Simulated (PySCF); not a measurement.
# 2,2-dimethylbutane (C6H14): electronic excitations at several levels of theory

How much do the electronic excitations of 2,2-dimethylbutane (C6H14) (`CCC(C)(C)C`) depend on the level of theory, and what does each level cost?

Computed with PySCF 2.14.0, with density-fitted response routines of our own, on a single molecule in the gas phase. Atoms count from 0, in the outputs and in this text.

**Measured values to compare with.**

Muller, Mokrushina, Arlt, J. Chem. Eng. Data 57 (2012) 1231, supporting information reports: dipole moment (phase not stated) 0 D.

The runs below are set against these values where they give the same quantity.

**1. The starting structure**

20 atoms, charge 0, multiplicity 1; geometry from: MMFF94s. The atoms were then displaced at random by about 0.03 Å, so the start is not that level's minimum.

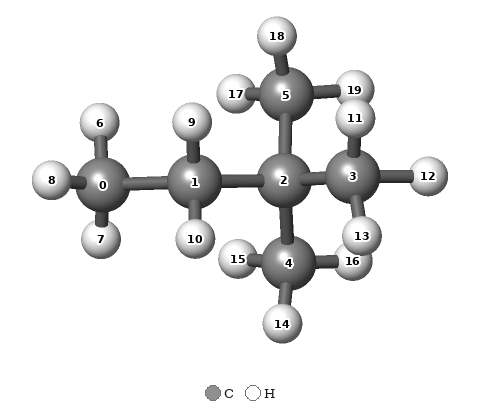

The starting geometry (carbon grey, hydrogen white), atoms numbered.

**2. Geometry optimisation at PBE0-D3(BJ)/def2-SVP**

Job settings and geometry (Å):

```
{"job": {"xc": "PBE0", "basis": "def2-SVP", "d3": "d3bj", "grid": 1, "shake": 0.03, "kind": "geom"}, "charge": 0, "multiplicity": 1}
C      2.160950    -0.605860     0.088460
C      0.968010     0.148660    -0.706290
C     -0.480000     0.114900    -0.070070
C     -1.303580     0.872500    -0.978720
C     -0.918760    -1.345120     0.096450
C     -0.424620     0.834880     1.318500
H      2.279440    -0.080510     1.059560
H      1.944450    -1.579150     0.194720
H      3.037020    -0.424370    -0.416360
H      1.272120     1.200470    -0.828380
H      0.905350    -0.303110    -1.670400
H     -1.083240     1.912100    -1.090220
H     -2.501590     0.898530    -0.579850
H     -1.502030     0.402330    -1.935100
H     -0.898850    -1.898850    -0.823300
H     -0.299250    -1.836610     0.869440
H     -1.936410    -1.316080     0.490940
H      0.175510     0.299460     2.070530
H     -0.032070     1.818780     1.252930
H     -1.500040     0.901200     1.756510
```

Run with:

```sh
OMP_NUM_THREADS=1 python probes_run.py task.json out
```

One launch serves the whole session: the jobs run in the order shown.

The log of the run:

```text
step   0  E = -236.58506289  max force = 0.118714
step   1  E = -236.62038298  max force = 0.030371
step   2  E = -236.62765005  max force = 0.010891
step   3  E = -236.62824638  max force = 0.003589
step   4  E = -236.62836374  max force = 0.000931
step   5  E = -236.62843697  max force = 0.001441
step   6  E = -236.62851221  max force = 0.001805
step   7  E = -236.62853219  max force = 0.000847
step   8  E = -236.62854039  max force = 0.000193
optimisation converged
```

Run time: 87 s. Hardware: 1 thread of Arm Neoverse V1, shared host; peak memory 0.67 GiB.

Along the way:

| step | energy from step 0 (eV) | largest force component (eV/Å) |
| --- | --- | --- |
| 0 | 0.0000 | 6.1045 |
| 1 | -0.9611 | 1.5617 |
| 2 | -1.1589 | 0.5600 |
| 3 | -1.1751 | 0.1846 |
| 4 | -1.1783 | 0.0479 |
| 5 | -1.1803 | 0.0741 |
| 6 | -1.1823 | 0.0928 |
| 7 | -1.1829 | 0.0436 |
| 8 | -1.1831 | 0.0099 |

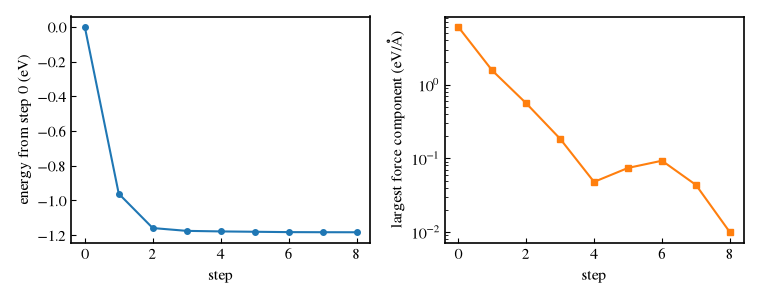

Energy and largest force along the relaxation.

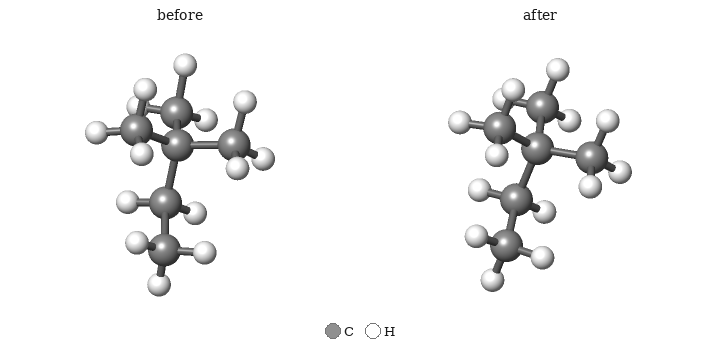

Before and after, at one scale.

Close pairs (by a distance rule), those that changed most:

| bond | before (Å) | after (Å) | change (Å) |
| --- | --- | --- | --- |
| C3–H12 | 1.263 | 1.102 | -0.161 |
| C0–C1 | 1.620 | 1.521 | -0.099 |
| C0–H7 | 1.003 | 1.101 | +0.098 |
| C2–C3 | 1.441 | 1.530 | +0.089 |
| C0–H8 | 1.027 | 1.101 | +0.073 |
| C5–H19 | 1.163 | 1.102 | -0.061 |
| C5–H18 | 1.061 | 1.102 | +0.041 |
| C1–C2 | 1.582 | 1.542 | -0.040 |

The next job starts from the end point, and lists it.

| at the end point | value |
| --- | --- |
| rotational constants (GHz, main isotopes) | 4.306, 2.503, 2.495 |
| dipole moment (D) | 0.05 |

**3. Ultraviolet spectrum: B3LYP/def2-SVPD**

Job settings and geometry (Å):

```
{"job": {"kind": "uv", "xc": "B3LYP", "basis": "def2-SVPD", "ip": true}, "charge": 0, "multiplicity": 1}
C      2.008625    -0.731308    -0.289858
C      0.854384     0.100580    -0.827933
C     -0.419047     0.165430     0.038774
C     -1.459767     0.999648    -0.711362
C     -0.984157    -1.236717     0.278797
C     -0.122106     0.834352     1.383212
H      2.356909    -0.371545     0.690699
H      1.736390    -1.792147    -0.177477
H      2.869083    -0.687843    -0.974849
H      1.202244     1.135448    -0.996282
H      0.568754    -0.282559    -1.823873
H     -1.087814     2.018870    -0.904171
H     -2.392809     1.087023    -0.131689
H     -1.708799     0.544016    -1.683184
H     -1.175400    -1.756867    -0.673968
H     -0.297345    -1.859821     0.871740
H     -1.937562    -1.183446     0.828153
H      0.611193     0.262793     1.972547
H      0.277793     1.851317     1.240449
H     -1.038191     0.916932     1.989632
```

Method: TDDFT B3LYP/def2-SVPD, vertical, gas phase, core orbitals frozen in the response.

The log of the run:

```text
coarse grid: 15200 points
cycle   1  E = -236.8046667334  dE =  1.453e-01  |g| = 5.061e-01  |ddm| = 1.251e+01
cycle   2  E = -236.7612532791  dE =  4.341e-02  |g| = 6.476e-01  |ddm| = 4.646e+00
cycle   3  E = -236.8772996794  dE = -1.160e-01  |g| = 5.235e-02  |ddm| = 1.922e+00
cycle   4  E = -236.8778021831  dE = -5.025e-04  |g| = 2.714e-02  |ddm| = 1.936e-01
cycle   5  E = -236.8779759029  dE = -1.737e-04  |g| = 3.407e-03  |ddm| = 6.711e-02
cycle   6  E = -236.8779785889  dE = -2.686e-06  |g| = 5.998e-04  |ddm| = 1.481e-02
final grid: 142456 points
cycle   7  E = -236.9286017945  dE = -7.843e-05  |g| = 6.490e-03  |ddm| = 4.506e-01
cycle   8  E = -236.9285950617  dE =  6.733e-06  |g| = 8.172e-03  |ddm| = 6.957e-02
cycle   9  E = -236.9286130539  dE = -1.799e-05  |g| = 5.767e-04  |ddm| = 2.454e-02
cycle  10  E = -236.9286131254  dE = -7.149e-08  |g| = 2.504e-04  |ddm| = 2.222e-03
cycle  11  E = -236.9286131400  dE = -1.460e-08  |g| = 3.645e-05  |ddm| = 7.088e-04
cycle  12  E = -236.9286131403  dE = -3.025e-10  |g| = 7.422e-06  |ddm| = 2.159e-04
converged SCF energy = -236.9286131403

Static polarisability (au): isotropic 76.368, principal 73.833 74.111 81.161

Singlet excitations
state   eV       nm        f      main configurations
  1   7.9973    155.0   0.02948   H->L 0.99
  2   8.1785    151.6   0.04485   H-1->L 0.98
  3   8.2043    151.1   0.03679   H-2->L 0.98
  4   8.7601    141.5   0.04348   H->L+1 0.98
  5   8.7938    141.0   0.04302   H-3->L 0.81, H-1->L+1 0.10
  6   8.9507    138.5   0.01543   H-1->L+1 0.57, H-2->L+1 0.30, H->L+3 0.08
  7   8.9738    138.2   0.00429   H-2->L+1 0.50, H-1->L+1 0.22, H->L+2 0.15
  8   9.0069    137.7   0.00787   H->L+2 0.61, H->L+3 0.25
  9   9.0125    137.6   0.05039   H->L+3 0.61, H->L+2 0.20, H-2->L+1 0.10
 10   9.1778    135.1   0.00811   H-2->L+2 0.48, H-1->L+3 0.17, H-1->L+2 0.16

Triplet excitations (Tamm-Dancoff, eV): 7.8612 8.0297 8.0700 8.6105
Vertical ionisation energy (delta-SCF) = 10.5556 eV
```

Run time: 4.7 min. Hardware: 1 thread of Arm Neoverse V1, shared host; peak memory 0.91 GiB.

The orbitals next to the gap, with their largest atomic shares:

| orbital | eV | atoms |
| --- | --- | --- |
| HOMO−3 | -9.36 | C0 15 %, C1 14 %, C5 10 % |
| HOMO−2 | -8.71 | C2 20 %, C3 17 %, C4 16 % |
| HOMO−1 | -8.69 | C2 19 %, C5 18 %, C1 12 % |
| HOMO | -8.50 | C1 24 %, C2 23 %, C0 8 % |
| LUMO | 0.35 | C5 10 %, C4 10 %, C0 9 % |
| LUMO+1 | 1.08 | C0 18 %, C3 12 %, H8 10 % |
| LUMO+2 | 1.36 | C4 17 %, H14 11 %, H9 9 % |

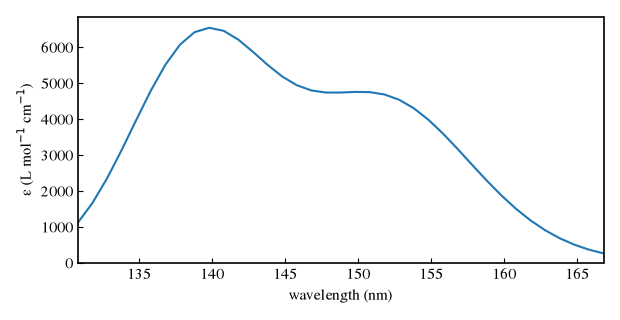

Absorption spectrum: each of the 10 states is a Gaussian band of 0.4 eV half-width at 1/e. Beyond the last state computed it falls off for lack of states.

Further results of this job:

| property | computed | measured |
| --- | --- | --- |
| dipole moment (D) | 0.06 | 0.00 |
| polarisability (Å³) | 11.32 | – |
| HOMO–LUMO gap (eV) | 8.85 | – |
| −ε(HOMO) (eV) | 8.50 | – |

Measured: unstated (gas or solution; conformer average); Muller, Mokrushina, Arlt, J. Chem. Eng. Data 57 (2012) 1231, supporting information.

**4. TDDFT and polarisability: PBE0/def2-SVPD**

Same as in step 3 but for these lines:

```diff
@@ -1,2 +1,2 @@
-{"job": {"kind": "uv", "xc": "B3LYP", "basis": "def2-SVPD", "ip": true}, "charge": 0, "multiplicity": 1}
+{"job": {"kind": "uv", "xc": "PBE0", "basis": "def2-SVPD", "ip": true}, "charge": 0, "multiplicity": 1}
 C      2.008625    -0.731308    -0.289858
```

Level: TDDFT PBE0/def2-SVPD, vertical, gas phase, core orbitals frozen in the response.

The log of the run:

```text
coarse grid: 15200 points
cycle   1  E = -236.5333936920  dE =  1.806e-01  |g| = 4.386e-01  |ddm| = 1.000e+01
cycle   2  E = -236.5158872711  dE =  1.751e-02  |g| = 5.164e-01  |ddm| = 3.634e+00
cycle   3  E = -236.5885672542  dE = -7.268e-02  |g| = 4.109e-02  |ddm| = 1.453e+00
cycle   4  E = -236.5888528798  dE = -2.856e-04  |g| = 2.300e-02  |ddm| = 1.470e-01
cycle   5  E = -236.5889783821  dE = -1.255e-04  |g| = 2.444e-03  |ddm| = 6.758e-02
cycle   6  E = -236.5889797534  dE = -1.371e-06  |g| = 4.510e-04  |ddm| = 1.080e-02
final grid: 142456 points
cycle   7  E = -236.6270373928  dE = -8.002e-05  |g| = 9.154e-03  |ddm| = 3.964e-01
cycle   8  E = -236.6270284794  dE =  8.913e-06  |g| = 1.082e-02  |ddm| = 9.213e-02
cycle   9  E = -236.6270598830  dE = -3.140e-05  |g| = 7.774e-04  |ddm| = 2.993e-02
cycle  10  E = -236.6270600141  dE = -1.311e-07  |g| = 3.003e-04  |ddm| = 2.676e-03
cycle  11  E = -236.6270600351  dE = -2.103e-08  |g| = 4.345e-05  |ddm| = 1.315e-03
cycle  12  E = -236.6270600356  dE = -4.336e-10  |g| = 9.585e-06  |ddm| = 3.563e-04
converged SCF energy = -236.6270600356

Static polarisability (au): isotropic 75.808, principal 73.248 73.548 80.629

Singlet excitations
state   eV       nm        f      main configurations
  1   8.2458    150.4   0.03269   H->L 0.99
  2   8.4201    147.2   0.04957   H-1->L 0.97
  3   8.4638    146.5   0.03743   H-2->L 0.98
  4   9.0233    137.4   0.04817   H-3->L 0.78, H-1->L+1 0.12
  5   9.0270    137.3   0.04951   H->L+1 0.97
  6   9.2265    134.4   0.00870   H-1->L+1 0.55, H-2->L+1 0.23, H->L+3 0.11
  7   9.2432    134.1   0.00426   H-2->L+1 0.43, H->L+2 0.29, H-1->L+1 0.18
  8   9.2707    133.7   0.04233   H->L+3 0.77, H-2->L+1 0.09
  9   9.2731    133.7   0.03422   H->L+2 0.60, H-2->L+1 0.19
 10   9.4311    131.5   0.00995   H-2->L+3 0.33, H-5->L 0.22, H-2->L+2 0.22

Triplet excitations (Tamm-Dancoff, eV): 8.0694 8.2261 8.2998 8.7929
Vertical ionisation energy (delta-SCF) = 10.5521 eV
```

It took 4.4 min on 1 thread of Arm Neoverse V1, shared host; peak memory 0.91 GiB.

Key values: HOMO -8.69 eV, LUMO 0.64 eV; lowest singlet 8.25 eV.

[end of part 1 of 2]
